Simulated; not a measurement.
# Geometry relaxation of C3H9Ga (charge +1)

The run: geometry relaxation of C3H9Ga, charge +1, multiplicity 2. Method and program: UKS r2SCAN-D4/def2-SVP.

The geometry: r2SCAN-D4/def2-SVP start. Figures and captions count atoms from 1; the log counts them from 0 in places.

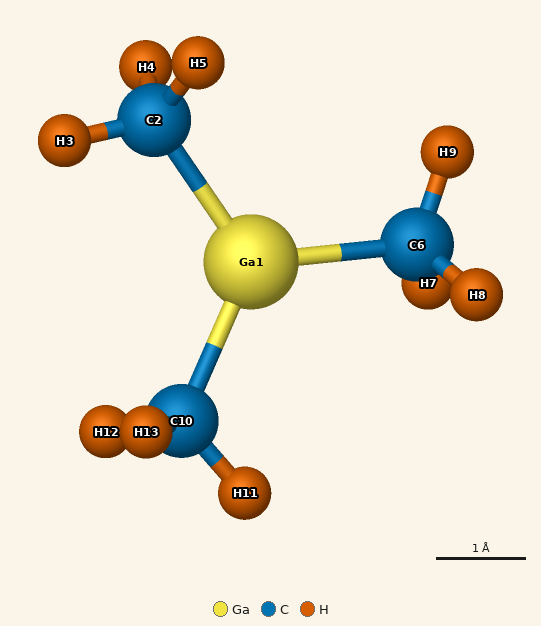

**Figure 1.** The structure as given in the input (ball-and-stick view, seen at a tilt; atoms are numbered from 1 in the order of the input). Sticks mark near contacts.

**Results in brief**

| quantity | value |
| --- | --- |
| outcome | converged |
| total energy | −55616.2870 eV |
| mean-field energy | −55616.2381 eV |
| dispersion energy | −0.0488 eV |
| ⟨S²⟩ | 0.755 |
| HOMO (either spin) | −12.34 eV |
| LUMO (either spin) | −9.90 eV |
| largest force (length of the vector) at the end | 0.010 eV/Å |
| hardware | 4 threads of Arm Neoverse V2, 23 GiB of memory available, shared host |
| wall time | 22 s (CPU time 83 s) |
| peak memory | 0.41 GiB |

**Input file**
```yaml
crystal:
  periodic: [false, false, false]
  atoms:
    - {symbol: Ga, position_ang: [-0.000272, 0.000534, -0.008898]}
    - {symbol: C, position_ang: [1.971665, -0.023314, -0.015360]}
    - {symbol: H, position_ang: [2.399266, -1.036394, -0.062429]}
    - {symbol: H, position_ang: [2.356395, 0.469663, 0.894391]}
    - {symbol: H, position_ang: [2.360203, 0.558221, -0.868837]}
    - {symbol: C, position_ang: [-0.966984, 1.719523, -0.005724]}
    - {symbol: H, position_ang: [-1.567584, 1.810931, 0.916085]}
    - {symbol: H, position_ang: [-1.682278, 1.760844, -0.844889]}
    - {symbol: H, position_ang: [-0.304591, 2.596053, -0.070584]}
    - {symbol: C, position_ang: [-1.004913, -1.696286, 0.011087]}
    - {symbol: H, position_ang: [-2.096642, -1.560588, -0.019500]}
    - {symbol: H, position_ang: [-0.755119, -2.271961, 0.919286]}
    - {symbol: H, position_ang: [-0.709156, -2.327218, -0.844629]}
basis:
  gaussian: {orbitals: def2-SVP}
total_charge: 1
magnetization: {spin_polarized: true, initial_magnetization: 1}
hamiltonian: {xc: r2scan, dispersion: d4}
scf: {lower_state_search: "off"}
output: {orbitals: {seedname: orbitals}}
relax: {f_tol: 0.02, max_steps: 100}
```

Launch command:
```bash
dft run in.yaml --threads 4 --pin off --events-out ev --progress --plain --max-ram 3916MiB
```

**Log**
```
Functional definition: r2SCAN
  name "r2SCAN"
  cite "Furness, Kaplan, Ning, Perdew & Sun, J. Phys. Chem. Lett. 11, 8208 (2020) doi:10.1021/acs.jpclett.0c02405"
  cite "Furness, Kaplan, Ning, Perdew & Sun, J. Phys. Chem. Lett. 11, 9248 (2020) doi:10.1021/acs.jpclett.0c03077"
  parent r2scan
  parameter k0 = 0.174
  parameter k1 = 0.065
  parameter a1 = 4.9479
  exchange = r2scan_x(k0 = k0, k1 = k1, a1 = a1)
  correlation = r2scan_c
these checks for a lower state are left out or cut short: stability, starts, cluster_reference, orbital_swaps, neighbouring_geometries, increment
1351 factors; their error is unknown
mean field evaluation 1: about -55595.9030 eV, gradient 6.4e1 eV
mean field evaluation 2: about -55582.1045 eV, gradient 7.8e1 eV
mean field evaluation 4: about -55613.2678 eV, gradient 1.8e1 eV
mean field evaluation 8: about -55615.0109 eV, gradient 8.0e0 eV
mean field evaluation 16: about -55615.4285 eV, gradient 1.3e-2 eV
mean field -55615.42847495 eV, -2043.8292989630 hartree, gradient 2.3e-6 eV, S^2 0.756683; 0 other end points of the search recorded, 0 dependent functions left out
the calculation of the forces begins
reference -55615.42848760 eV, -2043.8292994281 hartree; 29, 28 occupied and 90, 91 virtual orbitals, 1351 factors
relax step   1: F+E_penalty+E_count = -55615.47665536 eV  Δ(F+E_penalty+E_count) = +0.000e0 eV  max|allowed force component| = 2.647e0 eV/Å  Δτ_max = 0.0000 Å  (55 SCF iters, accepted)
these checks for a lower state are left out or cut short: stability, starts, cluster_reference, orbital_swaps, neighbouring_geometries, increment
1351 factors; their error is unknown
mean field evaluation 32: about -55615.9523 eV, gradient 3.0e-6 eV
mean field -55615.95233482 eV, -2043.8485504583 hartree, gradient 3.0e-6 eV, S^2 0.756794; 0 other end points of the search recorded, 0 dependent functions left out
the calculation of the forces begins
reference -55615.95234746 eV, -2043.8485509226 hartree; 29, 28 occupied and 90, 91 virtual orbitals, 1351 factors
relax step   2: F+E_penalty+E_count = -55616.00071878 eV  Δ(F+E_penalty+E_count) = -5.241e-1 eV  max|allowed force component| = 1.649e0 eV/Å  Δτ_max = 0.1921 Å  (26 SCF iters, accepted)
these checks for a lower state are left out or cut short: stability, starts, cluster_reference, orbital_swaps, neighbouring_geometries, increment
1351 factors; their error is unknown
mean field -55616.11709257 eV, -2043.8546051939 hartree, gradient 2.6e-6 eV, S^2 0.756420; 0 other end points of the search recorded, 0 dependent functions left out
the calculation of the forces begins
reference -55616.11710519 eV, -2043.8546056577 hartree; 29, 28 occupied and 90, 91 virtual orbitals, 1351 factors
relax step   3: F+E_penalty+E_count = -55616.16561317 eV  Δ(F+E_penalty+E_count) = -1.649e-1 eV  max|allowed force component| = 6.773e-1 eV/Å  Δτ_max = 0.1138 Å  (26 SCF iters, accepted)
these checks for a lower state are left out or cut short: stability, starts, cluster_reference, orbital_swaps, neighbouring_geometries, increment
1351 factors; their error is unknown
mean field -55616.20709271 eV, -2043.8579126381 hartree, gradient 2.4e-6 eV, S^2 0.755794; 0 other end points of the search recorded, 0 dependent functions left out
the calculation of the forces begins
reference -55616.20710549 eV, -2043.8579131075 hartree; 29, 28 occupied and 90, 91 virtual orbitals, 1351 factors
relax step   4: F+E_penalty+E_count = -55616.25553554 eV  Δ(F+E_penalty+E_count) = -8.992e-2 eV  max|allowed force component| = 4.859e-1 eV/Å  Δτ_max = 0.1942 Å  (25 SCF iters, accepted)
these checks for a lower state are left out or cut short: stability, starts, cluster_reference, orbital_swaps, neighbouring_geometries, increment
1351 factors; their error is unknown
mean field -55616.23055542 eV, -2043.8587748767 hartree, gradient 3.8e-6 eV, S^2 0.755456; 0 other end points of the search recorded, 0 dependent functions left out
the calculation of the forces begins
reference -55616.23056824 eV, -2043.8587753477 hartree; 29, 28 occupied and 90, 91 virtual orbitals, 1351 factors
relax step   5: F+E_penalty+E_count = -55616.27931087 eV  Δ(F+E_penalty+E_count) = -2.378e-2 eV  max|allowed force component| = 3.370e-1 eV/Å  Δτ_max = 0.1035 Å  (20 SCF iters, accepted)
these checks for a lower state are left out or cut short: stability, starts, cluster_reference, orbital_swaps, neighbouring_geometries, increment
1351 factors; their error is unknown
mean field evaluation 64: about -55616.2372 eV, gradient 2.8e-6 eV
mean field -55616.23723300 eV, -2043.8590202730 hartree, gradient 2.8e-6 eV, S^2 0.755417; 0 other end points of the search recorded, 0 dependent functions left out
the calculation of the forces begins
reference -55616.23724581 eV, -2043.8590207440 hartree; 29, 28 occupied and 90, 91 virtual orbitals, 1351 factors
relax step   6: F+E_penalty+E_count = -55616.28606689 eV  Δ(F+E_penalty+E_count) = -6.756e-3 eV  max|allowed force component| = 9.717e-2 eV/Å  Δτ_max = 0.0548 Å  (21 SCF iters, accepted)
these checks for a lower state are left out or cut short: stability, starts, cluster_reference, orbital_swaps, neighbouring_geometries, increment
1351 factors; their error is unknown
mean field -55616.23773408 eV, -2043.8590386874 hartree, gradient 2.3e-6 eV, S^2 0.755360; 0 other end points of the search recorded, 0 dependent functions left out
the calculation of the forces begins
reference -55616.23774690 eV, -2043.8590391585 hartree; 29, 28 occupied and 90, 91 virtual orbitals, 1351 factors
relax step   7: F+E_penalty+E_count = -55616.28655207 eV  Δ(F+E_penalty+E_count) = -4.852e-4 eV  max|allowed force component| = 5.624e-2 eV/Å  Δτ_max = 0.0151 Å  (23 SCF iters, accepted)
these checks for a lower state are left out or cut short: stability, starts, cluster_reference, orbital_swaps, neighbouring_geometries, increment
1351 factors; their error is unknown
mean field -55616.23811235 eV, -2043.8590525887 hartree, gradient 1.4e-6 eV, S^2 0.755393; 0 other end points of the search recorded, 0 dependent functions left out
the calculation of the forces begins
reference -55616.23812516 eV, -2043.8590530594 hartree; 29, 28 occupied and 90, 91 virtual orbitals, 1351 factors
relax step   8: F+E_penalty+E_count = -55616.28695745 eV  Δ(F+E_penalty+E_count) = -4.054e-4 eV  max|allowed force component| = 8.053e-3 eV/Å  Δτ_max = 0.0118 Å  (19 SCF iters, accepted)
```

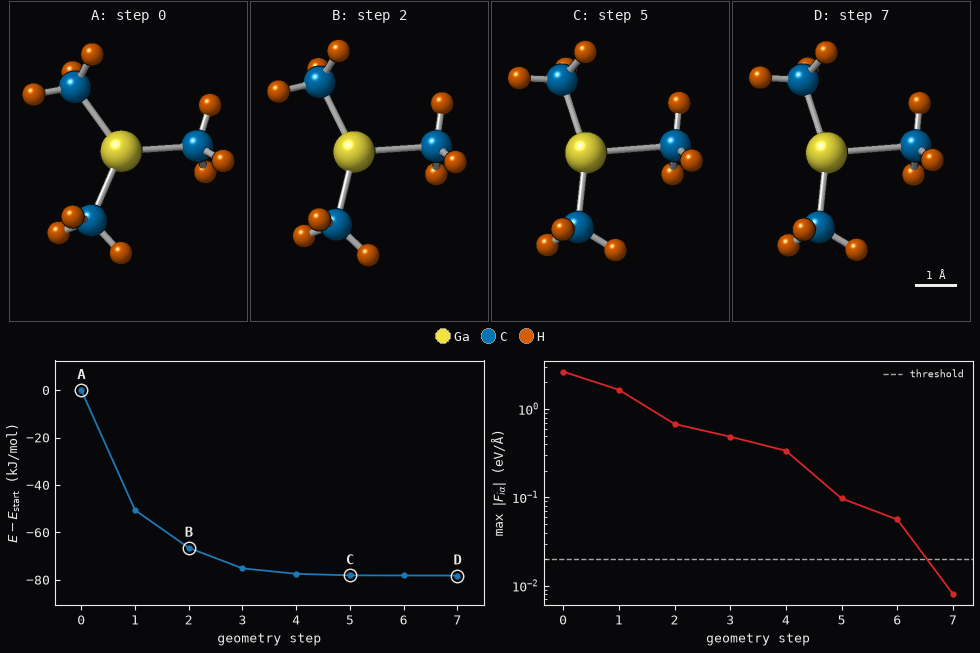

**Figure 2.** Frames of the relaxation (ball-and-stick view, seen at a tilt) above the curves, on which the letters mark them (the first geometry is step 0 here and step 1 in the log).

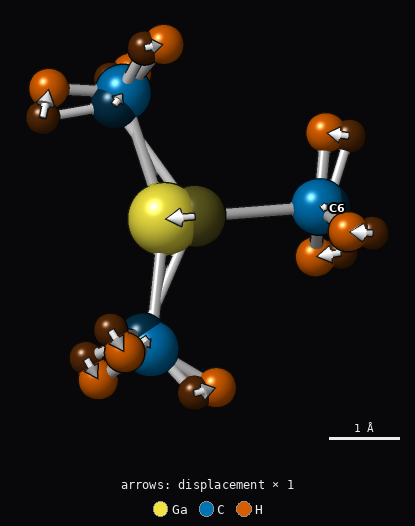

**Figure 3.** Start (faint) and end (solid) with the displacements as white arrows, at true length (ball-and-stick view, seen at a tilt). The two geometries are laid on each other by the best rigid fit. Over 7 geometry steps the energy falls by 78.2 kJ/mol. Largest force component: 2.6 eV/Å at the start, 0.0081 eV/Å at the end. The largest moves after the best rigid fit, 0.46 Å, are those of Ga1 and H3. Largest moves by element: Ga 0.46 Å, H 0.45 Å, C 0.23 Å. Distances before and after: Ga1–C6 1.972 → 2.310 Å, Ga1–C10 1.972 → 1.925 Å, Ga1–C2 1.972 → 1.927 Å, C6–H9 1.101 → 1.094 Å. Among the angles that change: C2–Ga1–C10 119.9° → 155.8°, C2–Ga1–C6 120.0° → 100.7°, C6–Ga1–C10 120.0° → 103.6°. (Atoms are counted from 1 in the order of the input.)

```
Total energy: -55616.28697026 eV, -2043.8608480837 hartree
Atom 0 at     0.214795    -0.402057    -0.006770 Å, force    -0.001241    -0.003780     0.002183 eV/Å
Atom 1 at     2.047875     0.192898    -0.020063 Å, force     0.005187     0.006294     0.002359 eV/Å
Atom 2 at     2.696992    -0.697983    -0.042897 Å, force     0.005470    -0.008053    -0.000186 eV/Å
Atom 3 at     2.260235     0.779964     0.886874 Å, force     0.001649     0.002893    -0.000808 eV/Å
Atom 4 at     2.243163     0.814289    -0.907344 Å, force     0.000114     0.001737    -0.002631 eV/Å
Atom 5 at    -0.893258     1.624799     0.000927 Å, force     0.000953     0.005593     0.003366 eV/Å
Atom 6 at    -1.406976     1.471426     0.958263 Å, force    -0.000696     0.000984    -0.003054 eV/Å
Atom 7 at    -1.472505     1.455000    -0.914972 Å, force     0.000452     0.001319     0.000644 eV/Å
Atom 8 at    -0.072760     2.347532    -0.033438 Å, force    -0.004498     0.000046    -0.000154 eV/Å
Atom 9 at    -1.210429    -1.695701     0.015764 Å, force    -0.003168    -0.002514    -0.001361 eV/Å
Atom 10 at    -2.206107    -1.232602    -0.005936 Å, force    -0.005499     0.001468    -0.000251 eV/Å
Atom 11 at    -1.108592    -2.303336     0.930526 Å, force     0.000403    -0.002574     0.002304 eV/Å
Atom 12 at    -1.092444    -2.354220    -0.860936 Å, force     0.000873    -0.003413    -0.002412 eV/Å
Dipole moment:    -0.114176     0.215743     0.001812 e Å
Checks for a lower state left out: stability, starts, cluster_reference, orbital_swaps, neighbouring_geometries, increment
```

**Trajectory as extended XYZ (Å, eV, eV/Å), 8 frames, from step=1 to step=8**
```
13
Properties=species:S:1:pos:R:3:forces:R:3 step=1 energy=-55615.47665
Ga   -0.0003    0.0005   -0.0089    1.2786  -2.4285   0.0026
C     1.9717   -0.0233   -0.0154    0.5604   1.3475   0.0235
H     2.3993   -1.0364   -0.0624   -0.5758  -0.4139  -0.0359
H     2.3564    0.4697    0.8944   -0.0781   0.0306  -0.0105
H     2.3602    0.5582   -0.8688   -0.0400   0.0058   0.0209
C    -0.9670    1.7195   -0.0057   -1.5997   2.6469   0.0246
H    -1.5676    1.8109    0.9161    0.2807  -0.6800   0.2721
H    -1.6823    1.7608   -0.8449    0.2480  -0.6868  -0.2680
H    -0.3046    2.5961   -0.0706    0.6272  -0.4509  -0.0316
C    -1.0049   -1.6963    0.0111   -1.1108   0.0252   0.0312
H    -2.0966   -1.5606   -0.0195    0.0173  -0.1619   0.0035
H    -0.7551   -2.2720    0.9193    0.1794   0.3841   0.2895
H    -0.7092   -2.3272   -0.8446    0.2127   0.3819  -0.3217
13
Properties=species:S:1:pos:R:3:forces:R:3 step=2 energy=-55616.00072
Ga    0.0551   -0.1051   -0.0075    0.6426  -1.1937   0.0016
C     2.0228    0.1202   -0.0144   -0.2599  -0.0540   0.0163
H     2.3330   -0.9468   -0.0676    0.0796   0.2106   0.0088
H     2.4010    0.5893    0.9097   -0.1339  -0.0928  -0.0256
H     2.4102    0.6817   -0.8805   -0.1500  -0.0905   0.0055
C    -0.9360    1.6573   -0.0058   -0.9284   1.6489  -0.0004
H    -1.4905    1.6399    0.9575    0.2698  -0.2006  -0.2632
H    -1.6084    1.5895   -0.8877    0.2998  -0.1822   0.2399
H    -0.1761    2.4607   -0.0746   -0.1058  -0.4082   0.0196
C    -1.1434   -1.6768    0.0136    0.3252   0.1856   0.0025
H    -2.2367   -1.5681   -0.0145    0.1125   0.1829  -0.0065
H    -0.8379   -2.1967    0.9444   -0.0658  -0.0056  -0.1238
H    -0.7933   -2.2451   -0.8726   -0.0856  -0.0004   0.1253
13
Properties=species:S:1:pos:R:3:forces:R:3 step=3 energy=-55616.16561
Ga    0.1019   -0.1837   -0.0069    0.2391  -0.4783   0.0030
C     2.0233    0.1338   -0.0133   -0.1408  -0.1607  -0.0136
H     2.4060   -0.9115   -0.0669    0.0909   0.3438   0.0171
H     2.3536    0.6272    0.9154   -0.0095  -0.0750  -0.0522
H     2.3535    0.7202   -0.8860   -0.0242  -0.0849   0.0485
C    -0.9418    1.6693   -0.0068   -0.4341   0.6773   0.0101
H    -1.4651    1.5816    0.9672    0.1933  -0.0266  -0.2838
H    -1.5818    1.5346   -0.9016    0.2243  -0.0120   0.2542
H    -0.1437    2.4291   -0.0742   -0.1858  -0.2343   0.0179
C    -1.1484   -1.6710    0.0148    0.0982   0.1106  -0.0205
H    -2.2290   -1.4546   -0.0106    0.2103   0.0253   0.0019
H    -0.8815   -2.2137    0.9442   -0.1205  -0.0507  -0.1687
H    -0.8470   -2.2613   -0.8752   -0.1413  -0.0345   0.1860
13
Properties=species:S:1:pos:R:3:forces:R:3 step=4 energy=-55616.25554
Ga    0.1610   -0.2947   -0.0051    0.1154  -0.1834  -0.0009
C     2.0472    0.1642   -0.0132    0.0771  -0.3521  -0.0402
H     2.5779   -0.8211   -0.0636   -0.1828   0.4859   0.0186
H     2.3278    0.6936    0.9121   -0.0160  -0.0341  -0.0473
H     2.3129    0.7817   -0.8876   -0.0232  -0.0663   0.0683
C    -0.9389    1.6816   -0.0070   -0.1009  -0.0325   0.0198
H    -1.4337    1.5393    0.9672    0.0714   0.0412  -0.1230
H    -1.5468    1.4957   -0.9060    0.0826   0.0452   0.1014
H    -0.1206    2.4074   -0.0717   -0.0571  -0.0174   0.0034
C    -1.1805   -1.6897    0.0154   -0.1867  -0.0206  -0.0412
H    -2.2325   -1.3321   -0.0078    0.4337  -0.1542   0.0115
H    -0.9986   -2.2888    0.9319   -0.1013   0.1261  -0.1430
H    -0.9752   -2.3371   -0.8645   -0.1122   0.1623   0.1726
13
Properties=species:S:1:pos:R:3:forces:R:3 step=5 energy=-55616.27931
Ga    0.1996   -0.3743   -0.0057   -0.0128   0.0410   0.0043
C     2.0421    0.1846   -0.0146    0.2454  -0.2523  -0.0223
H     2.6514   -0.7483   -0.0588   -0.1568   0.3370   0.0108
H     2.2855    0.7401    0.9060   -0.0203  -0.0276  -0.0417
H     2.2644    0.8150   -0.8913   -0.0179  -0.0474   0.0489
C    -0.9074    1.6506   -0.0055   -0.0610  -0.0299   0.0130
H    -1.4061    1.5076    0.9623    0.0263   0.0009  -0.0126
H    -1.5078    1.4705   -0.9064    0.0271   0.0023   0.0029
H    -0.0932    2.3779   -0.0629    0.0187   0.0081  -0.0019
C    -1.1961   -1.6946    0.0157   -0.2188  -0.1351  -0.0274
H    -2.2166   -1.2654   -0.0064    0.2801  -0.1241   0.0075
H    -1.0672   -2.3075    0.9292   -0.0520   0.1026  -0.0917
H    -1.0486   -2.3561   -0.8616   -0.0580   0.1245   0.1102
13
Properties=species:S:1:pos:R:3:forces:R:3 step=6 energy=-55616.28607
Ga    0.2122   -0.3970   -0.0063    0.0023   0.0201   0.0022
C     2.0487    0.1927   -0.0171    0.0663  -0.0882   0.0053
H     2.6889   -0.7090   -0.0519   -0.0541   0.0972   0.0024
H     2.2712    0.7653    0.8977   -0.0153  -0.0113  -0.0221
H     2.2512    0.8223   -0.8976   -0.0126  -0.0123   0.0124
C    -0.9002    1.6367   -0.0030    0.0222  -0.0646   0.0039
H    -1.3989    1.4790    0.9618   -0.0021   0.0218  -0.0121
H    -1.4861    1.4519   -0.9119    0.0017   0.0227   0.0098
H    -0.0787    2.3574   -0.0505   -0.0174   0.0102   0.0001
C    -1.2090   -1.6958    0.0158   -0.0386  -0.0444  -0.0083
H    -2.2107   -1.2411   -0.0054    0.0611  -0.0166   0.0016
H    -1.1024   -2.3066    0.9295   -0.0061   0.0301  -0.0240
H    -1.0862   -2.3558   -0.8611   -0.0073   0.0351   0.0289
13
Properties=species:S:1:pos:R:3:forces:R:3 step=7 energy=-55616.28655
Ga    0.2169   -0.4036   -0.0070   -0.0071   0.0026   0.0026
C     2.0512    0.1901   -0.0193   -0.0134   0.0238   0.0090
H     2.6996   -0.7005   -0.0454    0.0136  -0.0271  -0.0005
H     2.2644    0.7737    0.8899   -0.0017   0.0015  -0.0045
H     2.2471    0.8145   -0.9042   -0.0018   0.0044  -0.0052
C    -0.8942    1.6239   -0.0002   -0.0369   0.0562   0.0047
H    -1.4087    1.4798    0.9582    0.0117  -0.0236   0.0022
H    -1.4810    1.4599   -0.9124    0.0126  -0.0231  -0.0052
H    -0.0807    2.3544   -0.0387    0.0194  -0.0189  -0.0009
C    -1.2095   -1.6973    0.0157    0.0206   0.0037   0.0007
H    -2.2047   -1.2350   -0.0058   -0.0285   0.0185  -0.0010
H    -1.1081   -2.3047    0.9303    0.0056  -0.0076   0.0081
H    -1.0922   -2.3552   -0.8612    0.0060  -0.0104  -0.0099
13
Properties=species:S:1:pos:R:3:forces:R:3 step=8 energy=-55616.28696
Ga    0.2148   -0.4021   -0.0068   -0.0012  -0.0038   0.0022
C     2.0479    0.1929   -0.0201    0.0052   0.0063   0.0024
H     2.6970   -0.6980   -0.0429    0.0055  -0.0081  -0.0002
H     2.2602    0.7800    0.8869    0.0016   0.0029  -0.0008
H     2.2432    0.8143   -0.9073    0.0001   0.0017  -0.0026
C    -0.8933    1.6248    0.0009    0.0010   0.0056   0.0034
H    -1.4070    1.4714    0.9583   -0.0007   0.0010  -0.0031
H    -1.4725    1.4550   -0.9150    0.0005   0.0013   0.0006
H    -0.0728    2.3475   -0.0334   -0.0045   0.0000  -0.0002
C    -1.2104   -1.6957    0.0158   -0.0032  -0.0025  -0.0014
H    -2.2061   -1.2326   -0.0059   -0.0055   0.0015  -0.0003
H    -1.1086   -2.3033    0.9305    0.0004  -0.0026   0.0023
H    -1.0924   -2.3542   -0.8609    0.0009  -0.0034  -0.0024
```

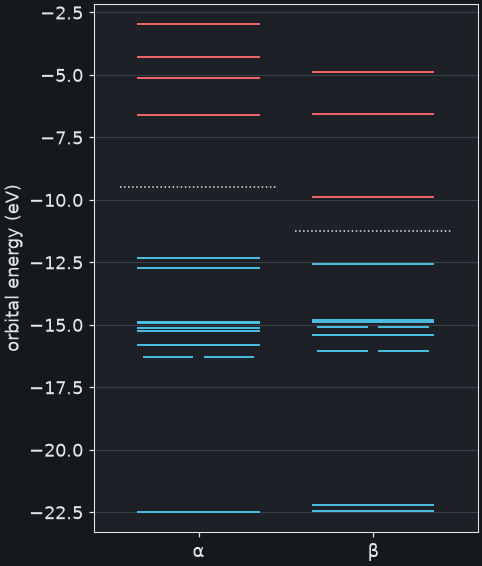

**Figure 4.** Orbital energies near the frontier for α and β spins; the dotted line parts filled from empty levels, and levels within 0.02 eV of each other stand side by side. α: highest filled −12.34 eV, lowest empty −6.62 eV, 5.72 eV apart; β: highest filled −12.56 eV, lowest empty −9.90 eV, 2.66 eV apart.
